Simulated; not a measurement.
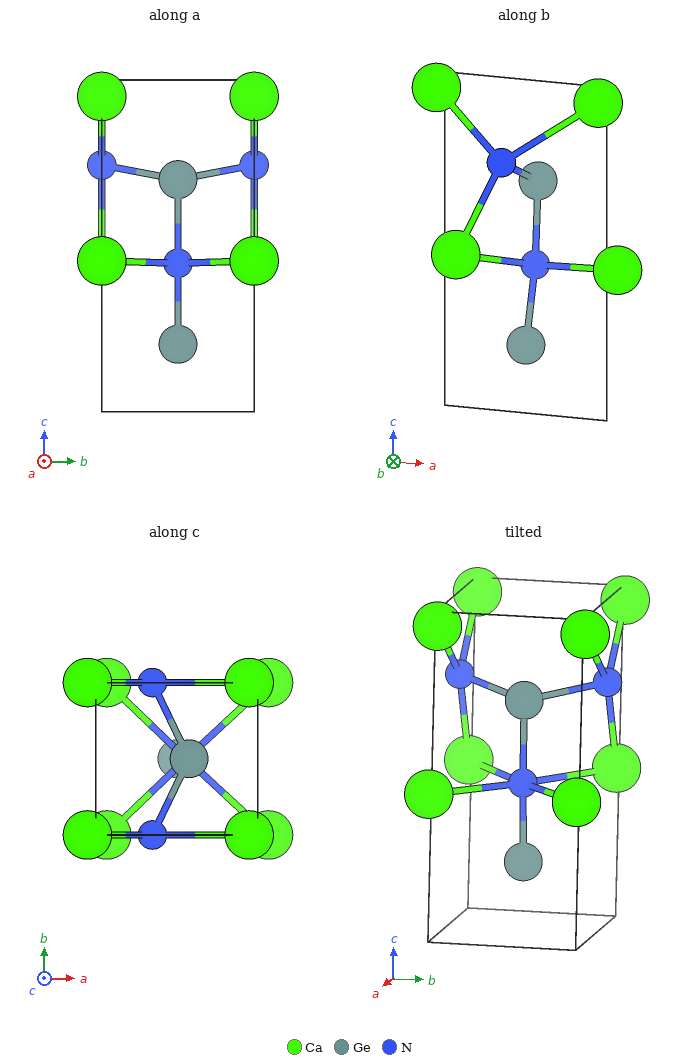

A ball-and-stick rendering, viewed along the a axis, along the b axis, along the c axis and slightly off an axis. The edges of the conventional unit cell are marked.

Lattice parameters: a = 3.782 Å, b = 3.548 Å, c = 7.761 Å, α = 90.00°, β = 95.52°, γ = 90.00°. Put a along x and b in the xy plane.

> Give the structure in the form of a POSCAR file, with free fractional coordinates to two decimals.

```
Ca Ge N
1.0
     3.782    0.000    0.000
     0.000    3.548    0.000
    -0.746    0.000    7.725
Ca Ge N
2 2 2
Direct
  0.95 0.00 0.95
  0.07 0.00 0.45
  0.58 0.50 0.70
  0.50 0.50 0.20
  0.35 0.00 0.74
  0.56 0.50 0.45
```

The cell started as a structure type filled with these elements by a generator (whether the compound takes this form wasn't checked). Earlier steps of the study, as a rule a relaxation of our own, may have changed the cell and positions, so they can lie some per cent off the listed ones. It was the input of a calculation with the program.

Cost: the PBE single point behind this (6 atoms in its input) needed 1.8 min of wall time on one thread of AMD EPYC 9R45 (Zen 5), with a peak memory of 1.2 GiB. The host was shared, and the program was a development build.
